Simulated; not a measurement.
Run report: AlSnSiH7, molecular dynamics (part 1 of 2)

AlSnSiH7, computed with RKS r2SCAN/def2-SVP.

The geometry comes from this level: PBE0-D4/def2-TZVP. Figures and captions count atoms from 1; the log counts them from 0 in places.

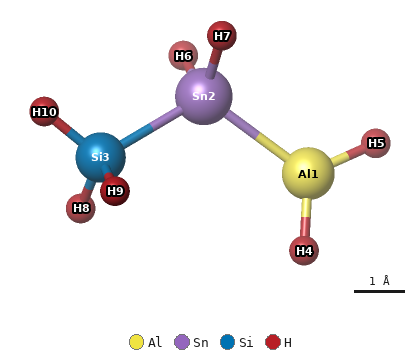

*The starting structure (ball-and-stick view, seen at a tilt; atoms are numbered from 1 in the order of the input). Sticks mark near contacts.*

The input
```yaml
crystal:
  periodic: [false, false, false]
  atoms:
    - {symbol: Al, position_ang: [-1.774218, 0.621878, -1.604081]}
    - {symbol: Sn, position_ang: [0.391163, 0.887660, -0.082780]}
    - {symbol: Si, position_ang: [1.008293, -1.210564, 1.256315]}
    - {symbol: H, position_ang: [-2.561466, -0.756582, -1.648290]}
    - {symbol: H, position_ang: [-2.297256, 1.838670, -2.480384]}
    - {symbol: H, position_ang: [0.193600, 2.179898, 1.027790]}
    - {symbol: H, position_ang: [1.749082, 1.317600, -1.038674]}
    - {symbol: H, position_ang: [-0.112454, -1.584422, 2.160868]}
    - {symbol: H, position_ang: [1.258532, -2.348933, 0.331389]}
    - {symbol: H, position_ang: [2.227825, -0.996306, 2.080746]}
basis:
  gaussian: {orbitals: def2-SVP}
hamiltonian: {xc: {name: r2SCAN}}
md: {timestep: 2 fs, n_steps: 30, ensemble: nvt_langevin, temperature: 1000, initial_velocities: maxwell_boltzmann, friction: 0.01, seed: 103}
```

Hardware: 2 threads of Arm Neoverse V1, 23 GiB of memory available, shared host.

Command:
```bash
dft run in.yaml --threads 2 --pin off --events-out ev --progress --plain --max-ram 4352MiB
```

Output
```
Functional definition: r2SCAN
  name "r2SCAN"
  cite "Furness, Kaplan, Ning, Perdew & Sun, J. Phys. Chem. Lett. 11, 8208 (2020) doi:10.1021/acs.jpclett.0c02405"
  cite "Furness, Kaplan, Ning, Perdew & Sun, J. Phys. Chem. Lett. 11, 9248 (2020) doi:10.1021/acs.jpclett.0c03077"
  parent r2scan
  parameter k0 = 0.174
  parameter k1 = 0.065
  parameter a1 = 4.9479
  exchange = r2scan_x(k0 = k0, k1 = k1, a1 = a1)
  correlation = r2scan_c
1086 factors; their error is unknown
mean field evaluation 1: about -20414.1673 eV, gradient 1.5e1 eV
mean field evaluation 2: about -20414.7189 eV, gradient 1.0e1 eV
mean field evaluation 4: about -20415.1856 eV, gradient 4.3e-1 eV
mean field evaluation 8: about -20415.1339 eV, gradient 1.4e-2 eV
mean field -20415.13386548 eV, -750.2423316816 hartree, gradient 2.4e-5 eV, S^2 0.000000; 0 other end points of the search recorded, 0 dependent functions left out
the calculation of the forces begins
reference -20415.13388023 eV, -750.2423322236 hartree; 28, 28 occupied and 69, 69 virtual orbitals, 1086 factors
md step     0: t =     0.00 fs  T =   900.0 K  F+E_penalty+E_count = -20415.13386548 eV  E_kin = 1.163340 eV  (23 SCF iters)
these checks for a lower state are left out or cut short: starts, cluster_reference, orbital_swaps, neighbouring_geometries, increment
1086 factors; their error is unknown
mean field evaluation 16: about -20414.9982 eV, gradient 7.0e-2 eV
mean field -20414.94530676 eV, -750.2354022766 hartree, gradient 1.3e-5 eV, S^2 0.000000; 0 other end points of the search recorded, 0 dependent functions left out
the calculation of the forces begins
reference -20414.94532152 eV, -750.2354028191 hartree; 28, 28 occupied and 69, 69 virtual orbitals, 1086 factors
md step     1: t =     2.00 fs  T =   810.9 K  F+E_penalty+E_count = -20414.94530676 eV  E_kin = 1.048179 eV  (27 SCF iters)
[... from here on the SCF iterations and repeated set-up lines of each step are left out, up to the last step ...]
md step     2: t =     4.00 fs  T =   507.0 K  F+E_penalty+E_count = -20414.65110677 eV  E_kin = 0.655311 eV  (27 SCF iters)
md step     3: t =     6.00 fs  T =   404.9 K  F+E_penalty+E_count = -20414.55410421 eV  E_kin = 0.523316 eV  (27 SCF iters)
md step     4: t =     8.00 fs  T =   418.5 K  F+E_penalty+E_count = -20414.56542806 eV  E_kin = 0.540927 eV  (27 SCF iters)
md step     5: t =    10.00 fs  T =   511.9 K  F+E_penalty+E_count = -20414.60708293 eV  E_kin = 0.661639 eV  (27 SCF iters)
md step     6: t =    12.00 fs  T =   498.2 K  F+E_penalty+E_count = -20414.49540311 eV  E_kin = 0.643923 eV  (27 SCF iters)
md step     7: t =    14.00 fs  T =   369.9 K  F+E_penalty+E_count = -20414.22983589 eV  E_kin = 0.478191 eV  (27 SCF iters)
md step     8: t =    16.00 fs  T =   535.2 K  F+E_penalty+E_count = -20414.43400299 eV  E_kin = 0.691739 eV  (27 SCF iters)
md step     9: t =    18.00 fs  T =   791.9 K  F+E_penalty+E_count = -20414.63113970 eV  E_kin = 1.023602 eV  (27 SCF iters)
md step    10: t =    20.00 fs  T =   786.5 K  F+E_penalty+E_count = -20414.49787829 eV  E_kin = 1.016626 eV  (27 SCF iters)
md step    11: t =    22.00 fs  T =   602.1 K  F+E_penalty+E_count = -20414.16554371 eV  E_kin = 0.778213 eV  (27 SCF iters)
md step    12: t =    24.00 fs  T =   447.4 K  F+E_penalty+E_count = -20413.93483051 eV  E_kin = 0.578312 eV  (27 SCF iters)
md step    13: t =    26.00 fs  T =   497.3 K  F+E_penalty+E_count = -20414.04756350 eV  E_kin = 0.642748 eV  (26 SCF iters)
md step    14: t =    28.00 fs  T =   685.7 K  F+E_penalty+E_count = -20414.38068966 eV  E_kin = 0.886273 eV  (27 SCF iters)
md step    15: t =    30.00 fs  T =   880.7 K  F+E_penalty+E_count = -20414.55195167 eV  E_kin = 1.138389 eV  (27 SCF iters)
md step    16: t =    32.00 fs  T =   676.8 K  F+E_penalty+E_count = -20414.31271195 eV  E_kin = 0.874832 eV  (27 SCF iters)
md step    17: t =    34.00 fs  T =   857.1 K  F+E_penalty+E_count = -20414.35572526 eV  E_kin = 1.107851 eV  (26 SCF iters)
md step    18: t =    36.00 fs  T =  1228.3 K  F+E_penalty+E_count = -20414.78724572 eV  E_kin = 1.587729 eV  (27 SCF iters)
md step    19: t =    38.00 fs  T =  1218.5 K  F+E_penalty+E_count = -20414.64973676 eV  E_kin = 1.575077 eV  (27 SCF iters)
md step    20: t =    40.00 fs  T =   906.1 K  F+E_penalty+E_count = -20414.17644856 eV  E_kin = 1.171194 eV  (27 SCF iters)
md step    21: t =    42.00 fs  T =   754.1 K  F+E_penalty+E_count = -20413.94891389 eV  E_kin = 0.974759 eV  (27 SCF iters)
md step    22: t =    44.00 fs  T =   820.4 K  F+E_penalty+E_count = -20414.06138546 eV  E_kin = 1.060397 eV  (27 SCF iters)
md step    23: t =    46.00 fs  T =   988.7 K  F+E_penalty+E_count = -20414.18337885 eV  E_kin = 1.277998 eV  (27 SCF iters)
md step    24: t =    48.00 fs  T =  1110.7 K  F+E_penalty+E_count = -20414.29478745 eV  E_kin = 1.435713 eV  (27 SCF iters)
md step    25: t =    50.00 fs  T =  1122.5 K  F+E_penalty+E_count = -20414.28573702 eV  E_kin = 1.450937 eV  (27 SCF iters)
md step    26: t =    52.00 fs  T =  1006.8 K  F+E_penalty+E_count = -20413.98822463 eV  E_kin = 1.301400 eV  (27 SCF iters)
md step    27: t =    54.00 fs  T =  1146.5 K  F+E_penalty+E_count = -20414.25693517 eV  E_kin = 1.482022 eV  (27 SCF iters)
md step    28: t =    56.00 fs  T =  1259.0 K  F+E_penalty+E_count = -20414.37216472 eV  E_kin = 1.627356 eV  (27 SCF iters)
md step    29: t =    58.00 fs  T =  1112.0 K  F+E_penalty+E_count = -20414.11800171 eV  E_kin = 1.437320 eV  (27 SCF iters)
these checks for a lower state are left out or cut short: starts, cluster_reference, orbital_swaps, neighbouring_geometries, increment
1086 factors; their error is unknown
mean field -20413.73494043 eV, -750.1909221342 hartree, gradient 1.3e-5 eV, S^2 0.000000; 0 other end points of the search recorded, 0 dependent functions left out
the calculation of the forces begins
reference -20413.73495456 eV, -750.1909226535 hartree; 28, 28 occupied and 69, 69 virtual orbitals, 1086 factors
1086 factors; their error is unknown
mean field evaluation 256: about -20413.7349 eV, gradient 4.8e-4 eV
mean field -20413.73494043 eV, -750.1909221342 hartree, gradient 1.3e-5 eV, S^2 0.000000; 1 other end points of the search recorded, 0 dependent functions left out
the calculation of the forces begins
reference -20413.73495456 eV, -750.1909226535 hartree; 28, 28 occupied and 69, 69 virtual orbitals, 1086 factors
md step    30: t =    60.00 fs  T =   803.2 K  F+E_penalty+E_count = -20413.73494043 eV  E_kin = 1.038245 eV  (27 SCF iters)
```

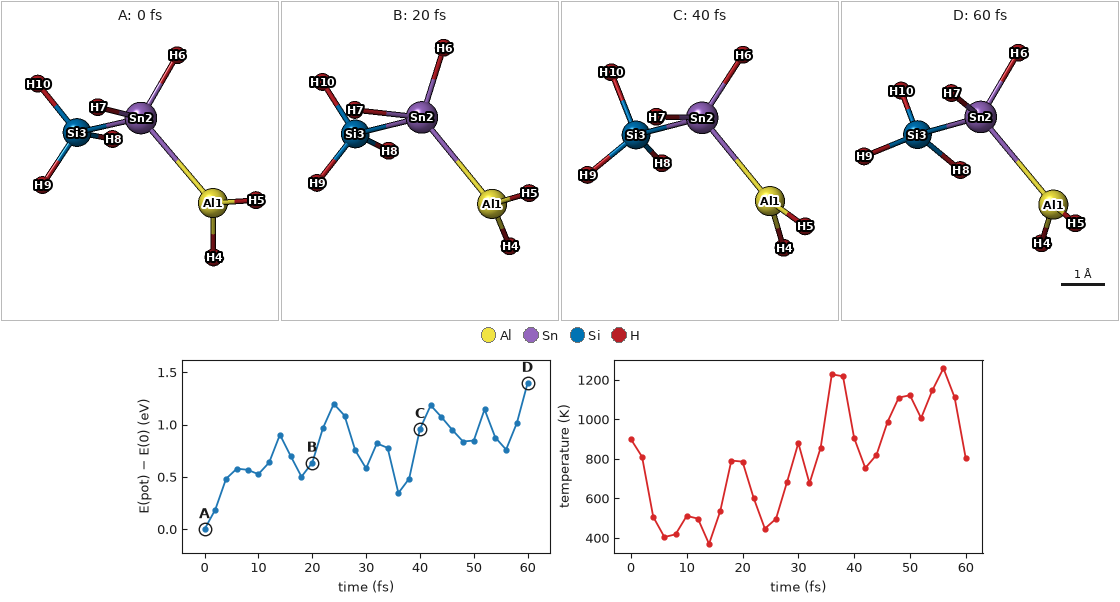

*Frames of the molecular dynamics (ball-and-stick, seen at a tilt) above the curves, on which the letters mark them.*

The trajectory kept here has 31 frames over 60 fs. The temperature starts at 900 K, ranges from 370 to 1259 K and averages 993 K over the second half. The potential energy ends 1.399 eV above its first value. After an unweighted best fit of the last frame on the first, the root-mean-square displacement is 0.55 Å, and H4 has moved furthest (0.92 Å).

```
Total energy: -20413.73495456 eV, -750.1909226535 hartree
Atom 0 at    -2.133618     0.573803    -1.183014 Å, force     0.571354     0.241166    -1.510490 eV/Å
Atom 1 at     0.322365     0.976373    -0.129741 Å, force     0.370787     1.771565     0.362762 eV/Å
Atom 2 at     1.158828    -1.178468     1.115464 Å, force    -1.374076     0.324739    -3.362660 eV/Å
Atom 3 at    -2.495233    -0.915790    -0.612986 Å, force    -0.550939     0.523861    -0.338176 eV/Å
Atom 4 at    -2.608850     1.470256    -2.750737 Å, force     0.229887    -1.068745     1.920293 eV/Å
Atom 5 at     0.265595     2.151524     1.262171 Å, force    -0.081901    -0.480247    -0.743322 eV/Å
Atom 6 at     1.373500     1.933230    -1.326057 Å, force    -0.539961    -0.871408     0.872891 eV/Å
Atom 7 at    -0.210087    -1.705005     1.527899 Å, force     0.590791    -0.429640    -0.427553 eV/Å
Atom 8 at     2.063685    -1.702999    -0.041546 Å, force    -0.855159    -0.444079     0.870012 eV/Å
Atom 9 at     1.919518    -1.089933     2.249385 Å, force     1.639217     0.432788     2.356244 eV/Å
Dipole moment:    -0.244302    -0.191573     0.092594 e Å
```

Trajectory as extended XYZ (Å, eV, eV/Å), 31 frames, from step=0 to step=30
```
10
Properties=species:S:1:pos:R:3:forces:R:3 step=0 time_fs=0.0 energy=-20415.13386 temperature=900.0
Al   -1.7742    0.6219   -1.6041    0.0629   0.0034   0.0458
Sn    0.3912    0.8877   -0.0828   -0.1189  -0.0247  -0.0783
Si    1.0083   -1.2106    1.2563   -0.0099   0.0626  -0.0336
H    -2.5615   -0.7566   -1.6483   -0.0298  -0.0436  -0.0052
H    -2.2973    1.8387   -2.4804   -0.0188   0.0391  -0.0295
H     0.1936    2.1799    1.0278    0.0029   0.0687   0.0565
H     1.7491    1.3176   -1.0387    0.0746   0.0285  -0.0392
H    -0.1125   -1.5844    2.1609   -0.1031  -0.0378   0.0866
H     1.2585   -2.3489    0.3314    0.0248  -0.1091  -0.0841
H     2.2278   -0.9963    2.0807    0.1152   0.0130   0.0811
10
Properties=species:S:1:pos:R:3:forces:R:3 step=1 time_fs=2.0 energy=-20414.94531 temperature=810.9
Al   -1.7839    0.6172   -1.5973   -0.1681   0.8929  -0.7403
Sn    0.3893    0.8896   -0.0816    0.6416  -0.2327  -0.6671
Si    1.0191   -1.2118    1.2505   -0.7463  -0.8304  -0.7346
H    -2.5924   -0.7690   -1.6401    0.0512   0.2296  -0.0081
H    -2.2109    1.9598   -2.5785    0.2114  -1.0630   0.7268
H     0.3152    2.1945    0.9726   -0.1319   0.4293   0.4175
H     1.8509    1.2978   -1.0159   -0.6043  -0.2115   0.2289
H    -0.0799   -1.6815    2.1470   -0.1275   0.1179   0.0306
H     1.2820   -2.3934    0.3229   -0.0557   0.4286   0.1507
H     2.1901   -1.0617    2.0747    0.9297   0.2393   0.5955
10
Properties=species:S:1:pos:R:3:forces:R:3 step=2 time_fs=4.0 energy=-20414.65111 temperature=507.0
Al   -1.7944    0.6104   -1.5914    0.0093   1.4947  -1.1056
Sn    0.3888    0.8920   -0.0814    1.0621  -0.2196  -0.7459
Si    1.0287   -1.2151    1.2449   -1.0416  -1.2448  -0.7197
H    -2.6115   -0.7619   -1.6222   -0.0144   0.1950  -0.0182
H    -2.1294    2.0413   -2.6515    0.1710  -1.5768   1.0865
H     0.4221    2.2273    0.9331   -0.2102   0.4352   0.4706
H     1.9374    1.2699   -0.9729   -0.9903  -0.3257   0.2743
H    -0.0456   -1.7686    2.1445   -0.0837   0.3007  -0.0760
H     1.2865   -2.4176    0.3220   -0.0322   0.6289   0.1524
H     2.1825   -1.1049    2.0841    1.1301   0.3124   0.6816
10
Properties=species:S:1:pos:R:3:forces:R:3 step=3 time_fs=6.0 energy=-20414.55410 temperature=404.9
Al   -1.8049    0.6038   -1.5891    0.4290   1.9907  -1.1393
Sn    0.3886    0.8950   -0.0822    1.2081   0.0394  -0.4210
Si    1.0368   -1.2191    1.2390   -0.4879  -1.3090   0.0915
H    -2.6187   -0.7328   -1.5909   -0.2522  -0.1551  -0.0329
H    -2.0582    2.0557   -2.6734    0.0425  -1.6732   1.1360
H     0.5120    2.2748    0.9159   -0.2996   0.0811   0.2500
H     1.9865    1.2264   -0.9168   -1.0702  -0.3281   0.1584
H    -0.0148   -1.8418    2.1413   -0.0271   0.4761  -0.1491
H     1.2769   -2.4291    0.3283    0.0757   0.6302   0.0324
H     2.2163   -1.1203    2.1229    0.3817   0.2478   0.0741
10
Properties=species:S:1:pos:R:3:forces:R:3 step=4 time_fs=8.0 energy=-20414.56543 temperature=418.5
Al   -1.8139    0.5993   -1.5884    0.8523   2.2191  -0.9357
Sn    0.3882    0.8990   -0.0840    1.1421   0.3087   0.0832
Si    1.0438   -1.2238    1.2348    0.1520  -0.8621   0.9618
H    -2.6290   -0.7009   -1.5529   -0.4961  -0.5267  -0.0317
H    -2.0012    2.0170   -2.6387   -0.1083  -1.4752   0.9335
H     0.5869    2.3258    0.9131   -0.4226  -0.3582  -0.0326
H     1.9974    1.1747   -0.8520   -0.8739  -0.2623  -0.0724
H     0.0114   -1.8998    2.1165   -0.0929   0.5405  -0.0359
H     1.2620   -2.4084    0.3376    0.2697   0.2764  -0.3185
H     2.2653   -1.1163    2.1650   -0.4223   0.1400  -0.5516
10
Properties=species:S:1:pos:R:3:forces:R:3 step=5 time_fs=10.0 energy=-20414.60708 temperature=511.9
Al   -1.8221    0.5975   -1.5876    1.0048   1.4693  -0.3213
Sn    0.3870    0.9039   -0.0861    0.7574   0.2805   0.5529
Si    1.0494   -1.2299    1.2327    0.4965   0.1291   1.5199
H    -2.6611   -0.6912   -1.5114   -0.4479  -0.4557  -0.0300
H    -1.9609    1.9289   -2.5565   -0.2945  -0.7372   0.3146
H     0.6451    2.3576    0.9021   -0.5298  -0.5456  -0.1402
H     1.9762    1.1173   -0.7798   -0.3487  -0.1572  -0.4304
H     0.0353   -1.9339    2.0733   -0.3559   0.4023   0.2786
H     1.2494   -2.3584    0.3386    0.5164  -0.4143  -0.8975
H     2.2935   -1.0994    2.1903   -0.7985   0.0289  -0.8466
10
Properties=species:S:1:pos:R:3:forces:R:3 step=6 time_fs=12.0 energy=-20414.49540 temperature=498.2
Al   -1.8289    0.5961   -1.5863    1.0295  -0.7366   1.1748
Sn    0.3853    0.9086   -0.0875   -0.0338  -0.0086   0.9303
Si    1.0547   -1.2364    1.2320    0.4434   0.6666   1.3741
H    -2.7073   -0.6940   -1.4597   -0.2071  -0.1341  -0.0575
H    -1.9443    1.8024   -2.4457   -0.5591   1.1961  -1.1518
H     0.6787    2.3622    0.8803   -0.5707  -0.4641  -0.0752
H     1.9333    1.0517   -0.7137    0.5390  -0.0407  -0.8857
H     0.0435   -1.9464    2.0354   -0.5569   0.1943   0.5116
H     1.2583   -2.3233    0.3080    0.6153  -0.6161  -1.0424
H     2.2834   -1.0730    2.1885   -0.6994  -0.0568  -0.7784
10
Properties=species:S:1:pos:R:3:forces:R:3 step=7 time_fs=14.0 energy=-20414.22984 temperature=369.9
Al   -1.8318    0.5926   -1.5824    1.0822  -2.9426   2.6799
Sn    0.3830    0.9130   -0.0896   -0.6832  -0.3134   1.1381
Si    1.0612   -1.2439    1.2346   -0.1430   0.2442   0.1192
H    -2.7522   -0.6870   -1.4005   -0.0139   0.0733  -0.1061
H    -1.9549    1.7249   -2.3660   -0.8289   3.2258  -2.6020
H     0.6865    2.3540    0.8645   -0.5499  -0.2994   0.0122
H     1.9054    0.9866   -0.6718    1.2525   0.0199  -1.1921
H     0.0321   -1.9398    2.0157   -0.5482   0.0293   0.5343
H     1.2979   -2.3197    0.2384    0.4396   0.0043  -0.3612
H     2.2385   -1.0454    2.1499   -0.0072  -0.0414  -0.2222
10
Properties=species:S:1:pos:R:3:forces:R:3 step=8 time_fs=16.0 energy=-20414.43400 temperature=535.2
Al   -1.8314    0.5857   -1.5731    0.8214  -1.6588   1.7958
Sn    0.3796    0.9174   -0.0924   -0.4057  -0.5166   1.0100
Si    1.0692   -1.2528    1.2375   -1.2683  -0.3727  -1.4146
H    -2.7915   -0.6655   -1.3409    0.0730   0.1189  -0.1485
H    -1.9949    1.7720   -2.3806   -0.6921   1.9058  -1.6750
H     0.6830    2.3494    0.8523   -0.4948  -0.1844   0.0405
H     1.9227    0.9157   -0.6655    1.0207   0.0374  -1.0903
H     0.0065   -1.9227    2.0114   -0.3278  -0.0427   0.3766
H     1.3689   -2.3197    0.1656    0.1387   0.5747   0.3913
H     2.1864   -1.0214    2.0980    1.1347   0.1384   0.7141
10
Properties=species:S:1:pos:R:3:forces:R:3 step=9 time_fs=18.0 energy=-20414.63114 temperature=791.9
Al   -1.8296    0.5758   -1.5600    0.4162   0.8253   0.1786
Sn    0.3755    0.9216   -0.0961    0.4941  -0.7511   0.6596
Si    1.0772   -1.2647    1.2359   -1.8336  -0.4352  -1.7012
H    -2.8250   -0.6201   -1.2739   -0.0020  -0.0411  -0.1560
H    -2.0565    1.8947   -2.4580   -0.2681  -0.4261  -0.0580
H     0.6665    2.3469    0.8406   -0.4048  -0.0908   0.0389
H     1.9713    0.8399   -0.6979    0.1406   0.1219  -0.7145
H    -0.0307   -1.9011    2.0194    0.0853  -0.0111   0.0892
H     1.4415   -2.2886    0.1247   -0.0612   0.5930   0.6466
H     2.1738   -0.9897    2.0798    1.4334   0.2153   1.0171
```

Timing: the run behind this (10 atoms in its input) took 1.8 min of wall time on 2 threads of Arm Neoverse V1. The machine was shared with other jobs. The program was a development build.
